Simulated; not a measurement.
# Band structure of MoSe₂

MoSe₂ (space group P6₃/mmc, No. 194), with a = 3.288 Å and c = 12.900 Å. The bands below were calculated with the PBE functional (a plane-wave cutoff of 420 eV and 9 × 9 × 2 k-points). Dots are the computed points. Zero is the top of the valence band.

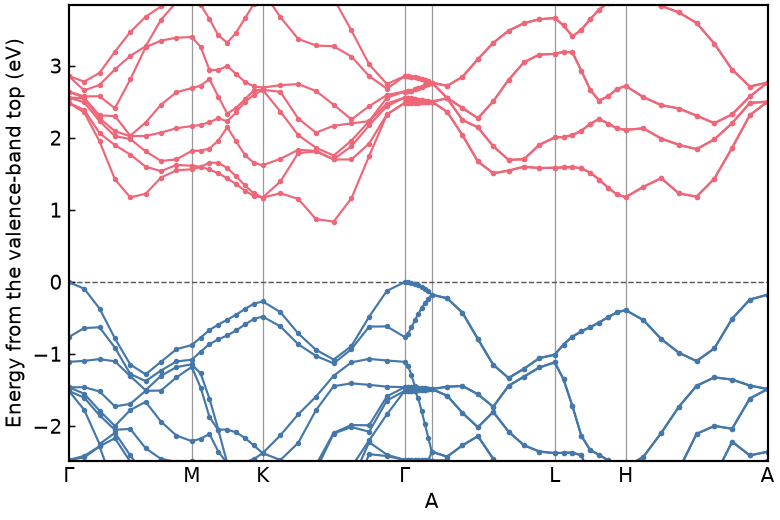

On the lines shown, the highest filled state is at Γ, the lowest empty one between K and Γ (about 50 % of the way from K). The gap between them is 0.84 eV and indirect; the smallest vertical gap is 1.44 eV, at K. PBE as a rule gives too small a gap, so the measured one is probably larger. Spin–orbit coupling isn't included.

| point | highest filled (eV) | lowest empty (eV) | difference (eV) |
| --- | --- | --- | --- |
| Γ | 0.00 | 2.49 | 2.49 |
| M | −0.87 | 1.57 | 2.44 |
| K | −0.27 | 1.17 | 1.44 |
| A | −0.17 | 2.50 | 2.68 |
| L | −1.01 | 1.59 | 2.59 |
| H | −0.39 | 1.18 | 1.57 |

Wall times of the underlying runs (PBE, MoSe2, 6 atoms, k-mesh 9×9×2, cutoff 420 eV), all on 4 threads of Arm Neoverse V1, shared host:

| run | dense mesh | wall time |
| --- | --- | --- |
| SCF | – | 3 s |
| SCF, dense-mesh levels and bands, from a saved state | 12×12×2 | 8.4 s |
